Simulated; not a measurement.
# Geometry relaxation of HCl

The run: geometry relaxation of HCl. Method and program: RKS PBE0-D4/def2-TZVP.

Figures and captions count atoms from 1; the log counts them from 0 in places.

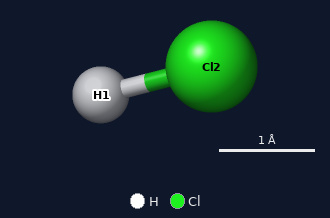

*The starting structure (ball-and-stick view, seen at a tilt; atoms are numbered from 1 in the order of the input).*

Bond lengths as drawn: Cl–H 1.31 Å.

**Key numbers**

```tsv
quantity	value
outcome	converged
total energy	−12535.3211 eV
mean-field energy	−12535.3165 eV
dispersion energy	−0.0046 eV
SCF solution under orbital rotations	stable
largest force (length of the vector) at the end	0.002 eV/Å
dipole moment	1.26 D
hardware	4 CPU threads, shared host
wall time	0.7 s (CPU time 1.8 s)
peak memory	1.1 GiB
```

**Input file**
```yaml
crystal:
  periodic: [false, false, false]
  atoms:
    - {symbol: H, position_ang: [0.155889, 2.946014, 0.689664]}
    - {symbol: Cl, position_ang: [-1.078464, 3.182391, 0.324825]}
basis:
  gaussian: {orbitals: def2-TZVP}
hamiltonian: {xc: pbe0, dispersion: d4}
relax: {f_tol: 0.005, max_steps: 200}
```

Command:
```bash
dft run in.yaml --threads 4 --pin off --events-out ev --progress --plain --max-ram 66560MiB --backend cpu
```

**Log**
```
Functional definition: PBE0
  name "PBE0"
  cite "Adamo & Barone, J. Chem. Phys. 110, 6158 (1999) doi:10.1063/1.478522"
  cite "Perdew, Burke & Ernzerhof, Phys. Rev. Lett. 77, 3865 (1996) doi:10.1103/PhysRevLett.77.3865"
  parent pbe
  parameter a = 0.25
  parameter kappa = 0.804
  parameter beta = 0.06672455060314922
  exchange = (1 - a)*pbe_x(kappa = kappa, mu = beta*pi^2/3) + a*exact_x
  correlation = pbe_c(beta = beta)
312 factors; their error is unknown
mean field evaluation 1: about -12535.0419 eV, gradient 9.4e0 eV
mean field evaluation 2: about -12535.1159 eV, gradient 8.9e0 eV
mean field evaluation 4: about -12535.2641 eV, gradient 2.3e-1 eV
mean field evaluation 8: about -12535.3028 eV, gradient 6.3e-4 eV
mean field -12535.30281480 eV, -460.6638817103 hartree, gradient 4.3e-5 eV, S^2 0.000000; 0 other end points of the search recorded, 0 dependent functions left out
the calculation of the forces begins
reference -12535.30283030 eV, -460.6638822801 hartree; 9, 9 occupied and 34, 34 virtual orbitals, 312 factors
relax step   1: F+E_penalty+E_count = -12535.30741566 eV  Δ(F+E_penalty+E_count) = +0.000e0 eV  max|allowed force component| = 8.394e-1 eV/Å  Δτ_max = 0.0000 Å  (21 SCF iters, accepted)
these checks for a lower state are left out or cut short: starts, cluster_reference, orbital_swaps, neighbouring_geometries, increment
312 factors; their error is unknown
mean field evaluation 16: about -12535.3143 eV, gradient 9.0e-6 eV
mean field -12535.31430607 eV, -460.6643040069 hartree, gradient 9.4e-6 eV, S^2 0.000000; 0 other end points of the search recorded, 0 dependent functions left out
the calculation of the forces begins
reference -12535.31432148 eV, -460.6643045730 hartree; 9, 9 occupied and 34, 34 virtual orbitals, 312 factors
relax step   2: F+E_penalty+E_count = -12535.31889311 eV  Δ(F+E_penalty+E_count) = -1.148e-2 eV  max|allowed force component| = 3.440e-1 eV/Å  Δτ_max = 0.0091 Å  (24 SCF iters, accepted)
these checks for a lower state are left out or cut short: starts, cluster_reference, orbital_swaps, neighbouring_geometries, increment
312 factors; their error is unknown
mean field -12535.31645361 eV, -460.6643829274 hartree, gradient 1.0e-5 eV, S^2 0.000000; 0 other end points of the search recorded, 0 dependent functions left out
the calculation of the forces begins
reference -12535.31646895 eV, -460.6643834912 hartree; 9, 9 occupied and 34, 34 virtual orbitals, 312 factors
relax step   3: F+E_penalty+E_count = -12535.32103106 eV  Δ(F+E_penalty+E_count) = -2.138e-3 eV  max|allowed force component| = 1.741e-2 eV/Å  Δτ_max = 0.0061 Å  (25 SCF iters, accepted)
these checks for a lower state are left out or cut short: starts, cluster_reference, orbital_swaps, neighbouring_geometries, increment
312 factors; their error is unknown
mean field evaluation 32: about -12535.3165 eV, gradient 4.0e-5 eV
mean field -12535.31645828 eV, -460.6643830990 hartree, gradient 4.0e-5 eV, S^2 0.000000; 0 other end points of the search recorded, 0 dependent functions left out
the calculation of the forces begins
reference -12535.31647362 eV, -460.6643836629 hartree; 9, 9 occupied and 34, 34 virtual orbitals, 312 factors
relax step   4: F+E_penalty+E_count = -12535.32103624 eV  Δ(F+E_penalty+E_count) = -5.177e-6 eV  max|allowed force component| = 2.073e-3 eV/Å  Δτ_max = 0.0003 Å  (16 SCF iters, accepted)
```

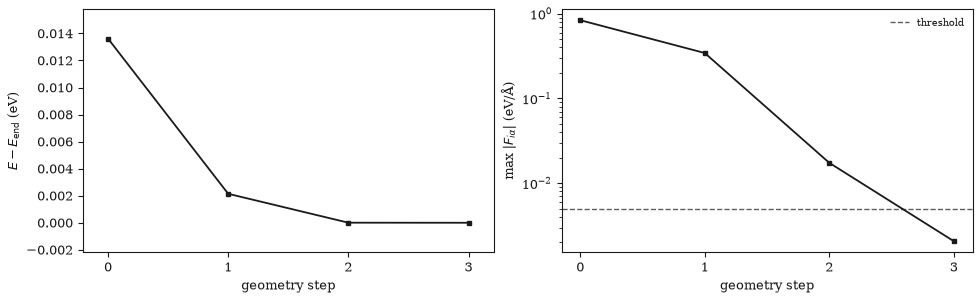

*Progress of the relaxation, step by step (the first geometry is step 0 here and step 1 in the log).*

The largest moves after the best rigid fit, 0.015 Å, are those of H1 and Cl2. By element the largest moves are H 0.015 Å, Cl 0.015 Å. Among the contacts that change: H1–Cl2 1.309 → 1.279 Å. The energy falls by 0.014 eV in 3 geometry steps. The largest force component goes from 0.84 to 0.0021 eV/Å. (Atoms are counted from 1 in the order of the input.)

```
312 factors; their error is unknown
mean field -12535.31645828 eV, -460.6643830990 hartree, gradient 4.0e-5 eV, S^2 0.000000; 1 other end points of the search recorded, 0 dependent functions left out
the calculation of the forces begins
reference -12535.31647362 eV, -460.6643836629 hartree; 9, 9 occupied and 34, 34 virtual orbitals, 312 factors
Total energy: -12535.32105158 eV, -460.6645519000 hartree
Atom 0 at     0.141868     2.948699     0.685520 Å, force    -0.002073     0.000397    -0.000613 eV/Å
Atom 1 at    -1.064443     3.179706     0.328969 Å, force     0.002073    -0.000397     0.000613 eV/Å
Dipole moment:     0.247715    -0.047437     0.073217 e Å
```

**Trajectory as extended XYZ (Å, eV, eV/Å), 4 frames, from step=1 to step=4**
```
2
Properties=species:S:1:pos:R:3:forces:R:3 step=1 energy=-12535.30742
H     0.1559    2.9460    0.6897   -0.8394   0.1607  -0.2481
Cl   -1.0785    3.1824    0.3248    0.8394  -0.1607   0.2481
2
Properties=species:S:1:pos:R:3:forces:R:3 step=2 energy=-12535.31889
H     0.1473    2.9477    0.6871   -0.3440   0.0659  -0.1017
Cl   -1.0699    3.1808    0.3274    0.3440  -0.0659   0.1017
2
Properties=species:S:1:pos:R:3:forces:R:3 step=3 energy=-12535.32103
H     0.1416    2.9488    0.6854    0.0174  -0.0033   0.0051
Cl   -1.0641    3.1796    0.3291   -0.0174   0.0033  -0.0051
2
Properties=species:S:1:pos:R:3:forces:R:3 step=4 energy=-12535.32104
H     0.1419    2.9487    0.6855   -0.0021   0.0004  -0.0006
Cl   -1.0644    3.1797    0.3290    0.0021  -0.0004   0.0006
```

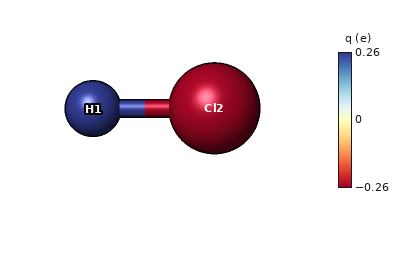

*Mulliken charges, as the colour of each atom (ball-and-stick view, seen at a tilt; atoms are numbered from 1 in the order of the input).*

By element: H +0.25 and Cl −0.25 e.

Hardware used: 4 threads of AMD EPYC 7R13. The machine was shared with other jobs. The program was a development build.
